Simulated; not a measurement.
The input:

```
crystal:
  lattice:
    - [0.0, 5.046497, 0.0]
    - [6.335179, -2.523248, 0.0]
    - [-0.064323, 2.523248, -10.46126]
  atoms:
    - { symbol: B, position: [0.5, 0.0, 0.0] }
    - { symbol: Na, position: [0.29713, 0.46063, 0.86637] }
    - { symbol: Na, position: [0.70287, 0.53937, 0.13363] }
    - { symbol: P, position: [0.46684, 0.30779, 0.37411] }
    - { symbol: P, position: [0.53316, 0.69221, 0.62589] }
    - { symbol: K, position: [0.01732, 0.8547, 0.82006] }
    - { symbol: K, position: [0.98268, 0.1453, 0.17994] }
    - { symbol: B, position: [0.5, 0.5, 0.5] }
    - { symbol: P, position: [0.33593, 0.76023, 0.08837] }
    - { symbol: P, position: [0.66407, 0.23977, 0.91163] }
    - { symbol: K, position: [0.17723, 0.7629, 0.40844] }
    - { symbol: K, position: [0.82277, 0.2371, 0.59156] }
  symmetry: { tolerance: 0.0003 }
kpoints:
  mp_grid: { grid: [6, 4, 3], shift: [0, 0, 0] }
  band_path:
    path:
      - [0.39218105, -0.69609052, 0.69609052]
      - [0.0, -0.5, 0.5]
      - [0.0, 0.0, 0.0]
      - [0.0, -0.5, 0.0]
      - [0.44976746, -0.72488373, 0.22488373]
    npoints: 13
magnetization:
  spin_polarized: false
scf:
  occupations: { method: fermi_dirac, width: 0.1403 }
  lower_state_search: "off"
  max_iter: 200
hamiltonian:
  pseudopotentials: { kind: paw }
  xc: pbe
basis:
  ecutwfc: 420
  fft_grid_basis: typed
output:
  forces: true
  stress: true
  eigenvalues: true
  bader: true
  populations: true
  elf: true
  write_potential: true
  volumetric_format: npy
  dos:
    e_range: [-12, 8]
    de: 0.05
    projected: { site_lists: { B: [B], K: [K], Na: [Na], P: [P] } }
checkpoint:
  read: saved_state
```

What does the calculation give for the electronic structure? The path is C2–Y2–Γ–M2–D.

The bands leave a gap. The gap along this path is 1.73 eV and indirect, from the valence-band top at Y2 to the conduction-band bottom at Γ; the smallest direct gap is 1.82 eV, at Γ. The top valence level at Y2 is a single band, not degenerate (spin aside). The next level lies only 0.16 eV lower. The top valence band spans 0.4 eV and the lowest conduction band 0.5 eV. The direct gaps are 2.31 eV at C2, 2.21 eV at M2 and 2.45 eV at D.

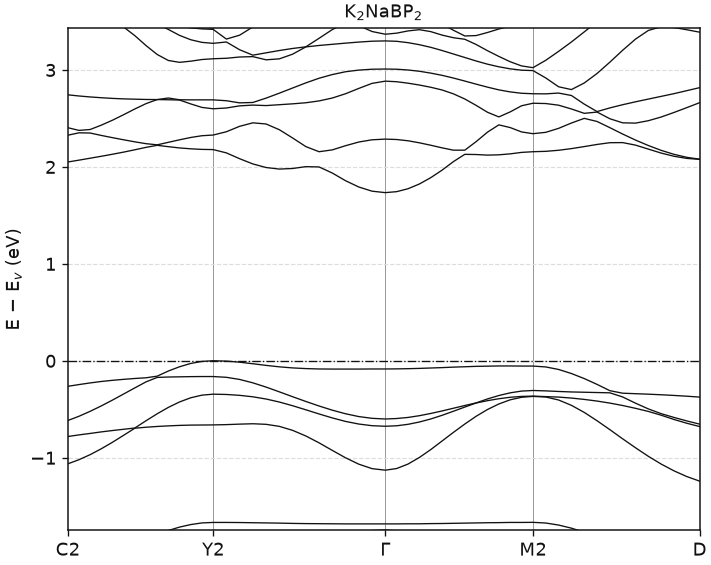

Band structure. Energies are counted from the top of the valence band.

The run behind this (12 atoms in its input) took 3.1 min on one thread (processor not recorded). The program was a development build.
